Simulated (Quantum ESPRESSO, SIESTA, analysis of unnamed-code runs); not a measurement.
# Levels of V_Cu (site 2) in Cu2O (Pn-3m), rung by rung (SIESTA), part 2 of 3

Question: at which Fermi levels does V_Cu (site 2) in Cu2O (Pn-3m) change its charge, and how much of the answer depends on the basis and the k-points? The model is a cell of 72 host atoms with 1 Cu taken out.

SIESTA 5.4.2; SIESTA numerical-orbital DFT, PBEsol, DZP basis, PseudoDojo 0.4.1 potentials converted to PSML; charged supercells in a uniform background, point-charge correction with alignment at far sites.

So far. Step 2 (Band edges): The gap at this level is 0.46 eV.

In doubt: a PseudoDojo file used here is known to give poor structures and forces, which bears on pressures, cells, forces and phonons.

## Step 3: Relaxing each charge state

Level of this step: SIESTA numerical-orbital DFT, PBEsol, DZP basis, PseudoDojo 0.4.1 potentials converted to PSML; relaxation of all atoms of a defect supercell (SIESTA).

Each state starts from the atoms near the defect displaced at random, so that no symmetry of the ideal site is imposed. An odd electron count needs spin polarisation, and the total moment is held fixed to keep the state apart from its neighbours in spin. Basis functions without a nucleus stand at the vacant site, for electrons that may collect there. Charge 0 is shown in full.

Input file defect.fdf:

```
SystemName                      Cu47O24
SystemLabel                     defect
NumberOfSpecies                 3
NumberOfAtoms                   72
%block ChemicalSpeciesLabel
  1   29 Cu
  2    8 O
  3  -29 Cu_ghost
%endblock ChemicalSpeciesLabel
LatticeConstant                 1.0 Ang
%block LatticeVectors
     8.487276000     4.243638000     0.000000000
    -8.487276000     8.487276000     0.000000000
     0.000000000     0.000000000     8.487276000
%endblock LatticeVectors
AtomicCoordinatesFormat         Fractional
%block AtomicCoordinatesAndAtomicSpecies
     0.166666745     0.041666686     0.125000059  1
     0.505432818     0.377204411     0.125264225  1
     0.833333412     0.208333353     0.125000059  1
     0.166666588     0.291666647     0.125000059  1
     0.499999922     0.124999980     0.125000059  1
     0.838324837     0.457892274     0.124014906  1
     0.000000000     0.125000059     0.374999941  1
     0.336328536     0.455949719     0.372766452  1
     0.670009010     0.289176686     0.375136548  1
    -0.001376738     0.372727612     0.380013731  1
     0.335344790     0.212620851     0.376227176  1
     0.666666667     0.041666608     0.374999941  1
     0.000000000     0.000000000     0.000000000  2
     0.333333333     0.333333333     0.000000000  2
     0.666666667     0.166666667     0.000000000  2
     0.000000000     0.250000000     0.250000000  2
     0.333333333     0.083333333     0.250000000  2
     0.669670847     0.419750350     0.246302668  2
     0.166666745     0.041666686     0.625000059  1
     0.501935325     0.372428202     0.621562206  1
     0.833333412     0.208333353     0.625000059  1
     0.166666588     0.291666647     0.625000059  1
     0.499999922     0.124999980     0.625000059  1
     0.829457059     0.459937836     0.627134620  1
     0.000000000     0.125000059     0.874999941  1
     0.333333333     0.458333392     0.874999941  1
     0.666666667     0.291666726     0.874999941  1
     0.000000000     0.374999941     0.874999941  1
     0.333333333     0.208333274     0.874999941  1
     0.666666667     0.041666608     0.874999941  1
     0.000000000     0.000000000     0.500000000  2
     0.335400353     0.335233631     0.505105965  2
     0.666666667     0.166666667     0.500000000  2
     0.000000000     0.250000000     0.750000000  2
     0.333333333     0.083333333     0.750000000  2
     0.671997137     0.416870931     0.750440331  2
     0.166666745     0.541666686     0.125000059  1
     0.500000078     0.875000020     0.125000059  1
     0.835595846     0.711550166     0.121141342  1
     0.166666588     0.791666647     0.125000059  1
     0.504104469     0.628818408     0.124601423  1
     0.833333255     0.958333314     0.125000059  1
     0.004773526     0.625799581     0.377959804  1
     0.333333333     0.958333392     0.374999941  1
     0.671156232     0.791085061     0.377494448  1
    -0.001808054     0.873278523     0.380273027  1
     0.334540302     0.704582443     0.375469332  1
     0.000000000     0.500000000     0.000000000  2
     0.333333333     0.833333333     0.000000000  2
     0.671985186     0.668157366     0.001682717  2
    -0.005210076     0.748487472     0.252019824  2
     0.328650943     0.584194598     0.251335513  2
     0.666666667     0.916666667     0.250000000  2
     0.166666745     0.541666686     0.625000059  1
     0.500000078     0.875000020     0.625000059  1
     0.831613388     0.710785271     0.628842798  1
     0.166666588     0.791666647     0.625000059  1
     0.499872969     0.622933473     0.630138852  1
     0.833333255     0.958333314     0.625000059  1
     0.000000000     0.625000059     0.874999941  1
     0.333333333     0.958333392     0.874999941  1
     0.666666667     0.791666726     0.874999941  1
     0.000000000     0.874999941     0.874999941  1
     0.333333333     0.708333274     0.874999941  1
     0.671245327     0.544361218     0.877513224  1
     0.000558647     0.503792834     0.497231703  2
     0.333333333     0.833333333     0.500000000  2
     0.663683647     0.662737518     0.502104093  2
     0.000000000     0.750000000     0.750000000  2
     0.333333333     0.583333333     0.750000000  2
     0.666666667     0.916666667     0.750000000  2
     0.666666667     0.541666608     0.374999941  3
%endblock AtomicCoordinatesAndAtomicSpecies
%block kgrid.MonkhorstPack
    1   0   0  0.25
    0   1   0  0.25
    0   0   1  0.25
%endblock kgrid.MonkhorstPack
XC.Functional                   GGA
XC.Authors                      PBEsol
PAO.BasisSize                   DZP
PAO.EnergyShift                 0.005 Ry
Mesh.Cutoff                     300 Ry
Spin                            polarized
%block DM.InitSpin
     2   0.200
     6   0.200
     9   0.200
    18   0.200
    68   0.200
%endblock DM.InitSpin
Spin.Fix                        true
Spin.Total                      1.0
OccupationFunction              FD
ElectronicTemperature           0.01 eV
MaxSCFIterations                150
SCF.MustConverge                true
SCF.Mixer.Method                Pulay
SCF.Mixer.Weight                0.1
SCF.Mixer.History               10
SCF.DM.Tolerance                3.0e-4
SCF.H.Tolerance                 3.0e-3 eV
WriteForces                     true
Charge.Mulliken                 end
SaveRho                         true
SaveElectrostaticPotential      true
Charge.Hirshfeld                end
Charge.Voronoi                  end
MD.TypeOfRun                    Broyden
MD.Steps                        90
MD.MaxForceTol                  0.04 eV/Ang
MD.MaxDispl                     0.15 Ang
WriteCoorStep                   true
AtomCoorFormatOut               Fractional
%block Geometry.Constraints
  atom [72]
%endblock Geometry.Constraints
```

On the command line:

```sh
$ OMP_NUM_THREADS=1 siesta defect.fdf > defect.out
```

The program printed:

```text
Version         : 5.4.2

                           ***********************
                           *  WELCOME TO SIESTA  *
                           ***********************

[...]
reinit: Reading from file defect.fdf

reinit: -----------------------------------------------------------------------
reinit: System Name: Cu47O24
reinit: -----------------------------------------------------------------------
reinit: System Label: defect
reinit: -----------------------------------------------------------------------

[...]
initatom: Reading input for the pseudopotentials and atomic orbitals ----------
Species number:   1 Atomic number:   29 Label: Cu
Species number:   2 Atomic number:    8 Label: O
Species number:   3 Atomic number:  -29 Label: Cu_ghost (floating PAOs)

[... pseudopotential checks and orbital generation ...]

prinput: Basis input

PAO.BasisType split

%block ChemicalSpeciesLabel
    1   29 Cu                      # Species index, atomic number, species label
    2    8 O                       # Species index, atomic number, species label
    3  -29 Cu_ghost                # Species index, atomic number, species label
%endblock ChemicalSpeciesLabel

%block PAO.Basis                 # Define Basis set
# WARNING: This information might be incomplete!
Cu                    5                    # Species label, number of l-shells
 n=3   0   1                         # n, l, Nzeta
   2.281
   1.000
 n=4   0   2                         # n, l, Nzeta
   6.817      4.710
   1.000      1.000
 n=3   1   1                         # n, l, Nzeta
   2.547
   1.000
 n=4   1   1                         # n, l, Nzeta
   6.817
   1.000
 n=3   2   2                         # n, l, Nzeta
   4.548      2.614
   1.000      1.000
O                     2                    # Species label, number of l-shells
 n=2   0   2                         # n, l, Nzeta
   3.812      2.360
   1.000      1.000
 n=2   1   2 P   1                   # n, l, Nzeta, Polarization, NzetaPol
   4.715      2.899
   1.000      1.000
Cu_ghost              5                    # Species label, number of l-shells
 n=3   0   1                         # n, l, Nzeta
   2.281
   1.000
 n=4   0   2                         # n, l, Nzeta
   6.817      4.710
   1.000      1.000
 n=3   1   1                         # n, l, Nzeta
   2.547
   1.000
 n=4   1   1                         # n, l, Nzeta
   6.817
   1.000
 n=3   2   2                         # n, l, Nzeta
[...]
%endblock PAO.Basis

prinput: ----------------------------------------------------------------------

coor:   Atomic-coordinates input format  =     Fractional

[...]
siesta: System type = bulk

initatomlists: Number of atoms, orbitals, and projectors:     72  1224  1158

[... echo of the settings ...]

siesta: k-grid: Number of k-points = 1
siesta: k-points from Monkhorst-Pack grid
siesta: k-cutoff (effective) =     4.244 Ang
siesta: k-point supercell and displacements
siesta: k-grid:     1     0     0      0.250
siesta: k-grid:     0     1     0      0.250
siesta: k-grid:     0     0     1      0.250

diag: Algorithm                                     = D&C
diag: Absolute tolerance                            =  0.100E-15
diag: Orthogonalization factor                      =  0.100E-05

superc: Internal auxiliary supercell:     3 x     3 x     3  =      27
superc: Number of atoms, orbitals, and projectors:   1944  33048  31266

siesta: Constraint (1): pos
  [ 72 ]

                     ====================================
                        Begin Broyden opt. move =      0
                     ====================================

[...]
superc: Internal auxiliary supercell:     3 x     3 x     3  =      27
superc: Number of atoms, orbitals, and projectors:   1944  33048  31266

outcell: Unit cell vectors (Ang):
        8.487276    4.243638    0.000000
       -8.487276    8.487276    0.000000
        0.000000    0.000000    8.487276

outcell: Cell vector modules (Ang)   :    9.489063   12.002821    8.487276
outcell: Cell angles (23,13,12) (deg):     90.0000     90.0000    108.4349
outcell: Cell volume (Ang**3)        :    917.0568
[...]
Initializing Density Matrix...

[...]
DM filled with atomic data (user-defined):

InitMesh: MESH = 96 x 120 x 90 = 1036800
InitMesh: Mesh cutoff (required, used) =   300.000   306.941 Ry

[...]
iscf     Eharris(eV)        E_KS(eV)     FreeEng(eV)     dDmax     Ef_up Ef_dn(eV) dHmax(eV)
   scf:    1  -249551.298936  -251913.132244  -251913.136612  1.705564  1.311954  1.241800 34.286947
[...]
scf:    2  -253318.237237  -252727.503230  -252727.503865  0.877975 -0.296531 -0.695724 19.231430
[...]
scf:    3  -253101.567189  -252984.900173  -252984.900301  0.408572 -1.749229 -2.441500  7.275201
[...]
scf:    4  -253001.702678  -252995.398597  -252995.399057  0.048771 -1.985649 -2.766707  2.450154
[...]
scf:    5  -252997.337753  -252996.577052  -252996.577548  0.018504 -2.090913 -2.886595  1.054266
[...]
scf:    6  -252996.964379  -252996.860767  -252996.861278  0.020935 -2.197389 -2.990296  0.367415
[...]
scf:    7  -252996.924312  -252996.897727  -252996.898227  0.006541 -2.225551 -3.011205  0.166369
[...]
scf:    8  -252996.925410  -252996.912411  -252996.912898  0.007181 -2.258379 -3.037589  0.110459
[...]
scf:    5  -252997.601582  -252997.601498  -252997.601985  0.000283 -2.348189 -3.093738  0.012736
[...]
scf:    6  -252997.601610  -252997.601563  -252997.602049  0.000286 -2.347059 -3.093601  0.005937
[...]
scf:    7  -252997.601588  -252997.601576  -252997.602063  0.000113 -2.347924 -3.093583  0.003819
[...]
scf:    8  -252997.601588  -252997.601583  -252997.602070  0.000103 -2.348471 -3.093551  0.002769
     spin moment: {S} , |S| = {        0.0        0.0    1.00000 }     1.00000

SCF Convergence by DM+H criterion
[...]
SCF cycle converged after 8 iterations

[...]
siesta: E_KS(eV) =          -252997.6016

siesta: Atomic forces (eV/Ang):
     1    0.014164    0.005860   -0.001235
     2   -0.033291    0.030601    0.006113
     3    0.004943    0.004045   -0.003829
     4   -0.001477    0.003454   -0.003837
     5   -0.003326   -0.008022    0.007541
     6   -0.017201    0.014844    0.010811
     7    0.003588    0.004274   -0.004767
     8   -0.004050   -0.009650   -0.008868
     9   -0.009575    0.023864    0.018694
    10    0.007710    0.005285    0.014734
[...]
68    0.004001   -0.011283   -0.014285
    69    0.000603    0.006773   -0.009206
    70    0.010248    0.002570    0.003792
    71   -0.007531   -0.000512   -0.008510
    72    0.003951    0.000513    0.003880
   Tot   -0.001068   -0.014908    0.011637
   Max    0.033291
   Res    0.010000    sqrt( Sum f_i^2 / 3N )
   Max    0.033291    constrained

Stress tensor Voigt[x,y,z,yz,xz,xy] (kbar):       20.46       18.26       18.57        0.74        0.67        0.14
[...]
outcoor: Relaxed atomic coordinates (fractional):
    0.16502192    0.04151232    0.12458164   1       1  Cu
    0.51081466    0.38057794    0.13589313   1       2  Cu
    0.83428652    0.20892211    0.12595156   1       3  Cu
    0.17274269    0.29356397    0.12486667   1       4  Cu
    0.49987704    0.12525716    0.12620501   1       5  Cu
    0.82513912    0.45962666    0.13485059   1       6  Cu
    0.00091965    0.12587422    0.37455311   1       7  Cu
    0.32892218    0.45771486    0.37466584   1       8  Cu
    0.66699240    0.30190328    0.36984510   1       9  Cu
    0.00134460    0.37628902    0.37427827   1      10  Cu
[...]
-0.00305012   -0.00093910    0.00022430   2      13  O
    0.34408297    0.33650539    0.00537061   2      14  O
    0.66697458    0.16624394    0.00089648   2      15  O
    0.00352104    0.25132350    0.24793668   2      16  O
    0.33204895    0.08299711    0.25050720   2      17  O
    0.66838758    0.43641380    0.26931624   2      18  O
[...]
0.00166369    0.00078721    0.50026009   2      31  O
    0.33276481    0.33444835    0.50217319   2      32  O
    0.66681247    0.17205843    0.48985346   2      33  O
   -0.00313531    0.24999885    0.74991911   2      34  O
[...]
0.33460868    0.95886830    0.87510177   1      61  Cu
    0.66728364    0.79199512    0.87448309   1      62  Cu
   -0.00232023    0.87360137    0.87408861   1      63  Cu
    0.33491264    0.70759653    0.87412595   1      64  Cu
    0.66712171    0.54181926    0.87563672   1      65  Cu
[...]
0.32981409    0.83157997    0.50168218   2      67  O
    0.66662000    0.64673475    0.48192582   2      68  O
   -0.00944256    0.74739715    0.74636864   2      69  O
    0.34319495    0.58513223    0.74691560   2      70  O
    0.66638368    0.91702183    0.74900812   2      71  O
    0.66666667    0.54166661    0.37499994   3      72  Cu_ghost

[...]
siesta: Final energy (eV):
siesta:  Band Struct. =  -35997.312623
siesta:       Kinetic =  118490.163385
siesta:       Hartree =   89923.246855
[...]
siesta:         Exch. =  -30394.317068
siesta:         Corr. =   -1809.227412
[...]
siesta:   Exch.-corr. =  -32203.544480
siesta:  Ion-electron = -300674.223372
siesta:       Ion-ion = -128533.243970
[...]
siesta:         Total = -252997.601583
siesta:      Fermi_up =      -2.348471
siesta:      Fermi_dn =      -3.093551

siesta: Stress tensor (static) (eV/Ang**3):
siesta:     0.012768    0.000090    0.000420
siesta:     0.000090    0.011396    0.000461
siesta:     0.000420    0.000461    0.011589

siesta: Cell volume =        917.056799 Ang**3

siesta: Pressure (static):
siesta:                Solid            Molecule  Units
siesta:          -0.00012980         -0.00012724  Ry/Bohr**3
siesta:          -0.01191784         -0.01168253  eV/Ang**3
siesta:         -19.09448027        -18.71746987  kBar

[...]
mulliken: Qtot =      519.000

[...]
mulliken: Qtot =      518.000

Mulliken Atomic Populations:
Atom #   charge [q] valence [e]      Sz [e]  Species
     1     0.441165   18.558835    0.015037  Cu
     2     0.371589   18.628411    0.036523  Cu
     3     0.458677   18.541323    0.017947  Cu
     4     0.433021   18.566979    0.011354  Cu
     5     0.454052   18.545948    0.011794  Cu
     6     0.366069   18.633931    0.020163  Cu
     7     0.439043   18.560957    0.011242  Cu
     8     0.450190   18.549810    0.025934  Cu
     9     0.376116   18.623884    0.024780  Cu
    10     0.429665   18.570335    0.008883  Cu
[...]
13    -0.862622    6.862622    0.007918  O
    14    -0.849983    6.849983    0.011455  O
    15    -0.875709    6.875709    0.009605  O
    16    -0.866910    6.866910    0.009274  O
    17    -0.868094    6.868094    0.008283  O
    18    -0.827177    6.827177    0.024463  O
[...]
31    -0.869739    6.869739    0.008367  O
    32    -0.877813    6.877813    0.012297  O
    33    -0.852296    6.852296    0.010944  O
    34    -0.865806    6.865806    0.008620  O
[...]
61     0.441873   18.558127    0.009776  Cu
    62     0.458966   18.541034    0.014959  Cu
    63     0.425872   18.574128    0.005005  Cu
    64     0.432847   18.567153    0.005792  Cu
    65     0.440356   18.559644    0.007290  Cu
[...]
67    -0.864762    6.864762    0.009309  O
    68    -0.826621    6.826621    0.024112  O
    69    -0.851633    6.851633    0.011481  O
    70    -0.852786    6.852786    0.011462  O
    71    -0.875830    6.875830    0.009613  O
    72    19.420813   -0.420813   -0.000844  Cu_ghost
 Total    19.000000                1.000000

[...]
Job completed
```

The steps and moves of this run count from the displaced start.

The steps of the relaxation:

| step | energy less that of the first step (eV) | largest force (eV/Å) |
| --- | --- | --- |
| 0 | 0.0000 | 1.9232 |
| 1 | -0.3758 | 0.6127 |
| 2 | -0.4265 | 0.3678 |
| 3 | -0.4622 | 0.3520 |
| 4 | -0.4954 | 0.3319 |
| 5 | -0.5292 | 0.2832 |
| 6 | -0.5780 | 0.1733 |
| 7 | -0.5971 | 0.1359 |
| 8 | -0.6078 | 0.1145 |
| 9 | -0.6304 | 0.0987 |
| 10 | -0.6386 | 0.0845 |
| 11 | -0.6623 | 0.0622 |
| 12 | -0.6671 | 0.0549 |
| 13 | -0.6745 | 0.0456 |

The atoms that moved most (Å):

| atom | dx | dy | dz | length |
| --- | --- | --- | --- | --- |
| O18 | -0.152 | 0.136 | 0.196 | 0.283 |
| O68 | 0.161 | -0.123 | -0.171 | 0.265 |
| Cu9 | -0.133 | 0.096 | -0.044 | 0.170 |
| Cu6 | -0.126 | -0.041 | 0.093 | 0.162 |
| Cu56 | 0.006 | -0.100 | -0.114 | 0.152 |
| Cu58 | 0.071 | 0.049 | -0.123 | 0.150 |
| Cu45 | 0.048 | -0.107 | 0.030 | 0.121 |
| O53 | 0.053 | -0.049 | 0.093 | 0.118 |

Neighbours of the ideal centre at the end:

| atom | distance (Å) |
| --- | --- |
| O18 | 1.554 |
| O68 | 1.554 |
| Cu2 | 2.870 |
| Cu45 | 2.871 |
| Cu9 | 2.879 |
| Cu56 | 2.881 |
| Cu58 | 2.883 |
| Cu6 | 2.885 |

Energies on the run's own zero. States near gap, by row:

| spin | k | band | energy (eV) | filled by count |
| --- | --- | --- | --- | --- |
| up | 0 | 515 | -3.338 | 1 |
| up | 0 | 516 | -3.314 | 1 |
| up | 0 | 517 | -3.253 | 1 |
| up | 0 | 518 | -3.174 | 1 |
| up | 0 | 519 | -3.084 | 1 |
| up | 0 | 520 | -2.064 | 0 |
| up | 0 | 521 | -1.716 | 0 |
| up | 0 | 522 | -1.417 | 0 |
| up | 0 | 523 | -1.194 | 0 |
| down | 0 | 514 | -3.375 | 1 |
| down | 0 | 515 | -3.313 | 1 |
| down | 0 | 516 | -3.288 | 1 |
| down | 0 | 517 | -3.235 | 1 |
| down | 0 | 518 | -3.15 | 1 |
| down | 0 | 519 | -3.038 | 0 |
| down | 0 | 520 | -2.044 | 0 |
| down | 0 | 521 | -1.696 | 0 |
| down | 0 | 522 | -1.399 | 0 |

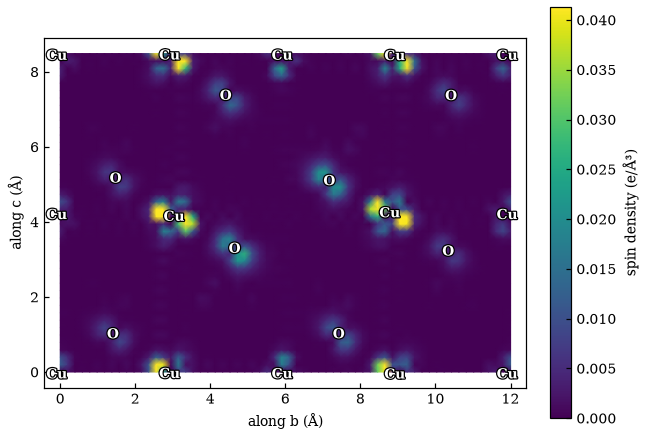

Spin density in the bc plane at fractional x = 0.667, through the centre, with atoms of Cu and O within 0.45 Å of it.

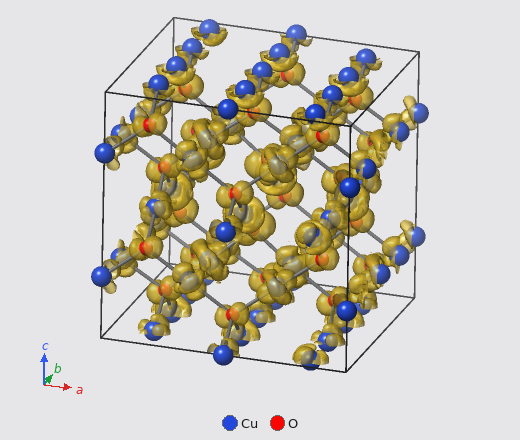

Surface of spin density = 0.0045 e/Å³, which holds about 70 % of the integral of its size. Bonds to atoms that aren't drawn are left out.

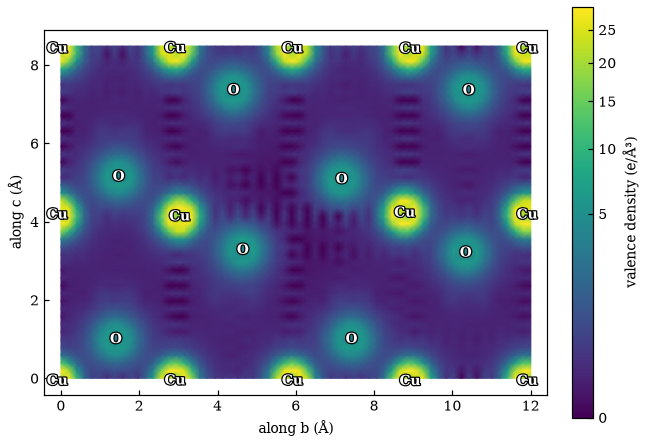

Valence density in the bc plane at fractional x = 0.667, through the centre, with atoms of Cu and O within 0.45 Å of it. It is the smooth field of the valence electrons, not physical close to the nuclei. The colour scale is stretched toward low values.

The states that were run, at one point at (¼, ¼, ¼), on 1 MPI rank of Arm Neoverse V1, shared host:

| charge | moment (μB) | outcome | structures computed | largest displacement of a host atom from its site (Å) | lowest empty less highest filled level (eV) |
| --- | --- | --- | --- | --- | --- |
| −1 | 0 | converged | 14 | 0.30 | 0.97 |
| +1 | 0 | converged | 13 | 0.25 | 0.09 |
| 0 | 1 | converged | 14 | 0.29 | 0.05 |
| +1 | 2 | converged | 14 | 0.26 | -0.05 |

At charge +1 (moment 2 μB) filled and empty levels, counted over both spins and all k-points, touch or overlap: the last carrier shares a level or a band, or the held moment keeps an electron of one spin above an empty level of the other.

Against the host's sites the lattice moves most at charge −1 (0.30 Å); the smallest move among the states is 0.25 Å.

(Continued in part 3 of 3.)

[Logs are printed without paths, hosts, clocks, repeated set-up lines and the standing remarks that a program may print on its own settings, such as how far it seeks lower states.]

[Hosts, paths, dates, database ids (printed as entryN), source tags and the programs' standing remarks are cut or masked in the printed files.]

[For some hosts the program warned that the k-mesh of the response run may be too coarse for force constants and the static dielectric constant; such warnings are not shown here.]

[Charge tables in the logs are Mulliken or Hirshfeld populations, whose sizes and signs can differ; where basis functions stand at a vacancy, SIESTA counts their charge against the missing atom's valence.]

[In relaxation paths of CP2K, step 0 can be the structure after the first move, since the trajectory file begins there, and the last row can be the final structure solved once more.]

[This study's Quantum ESPRESSO runs used version 7.5.]
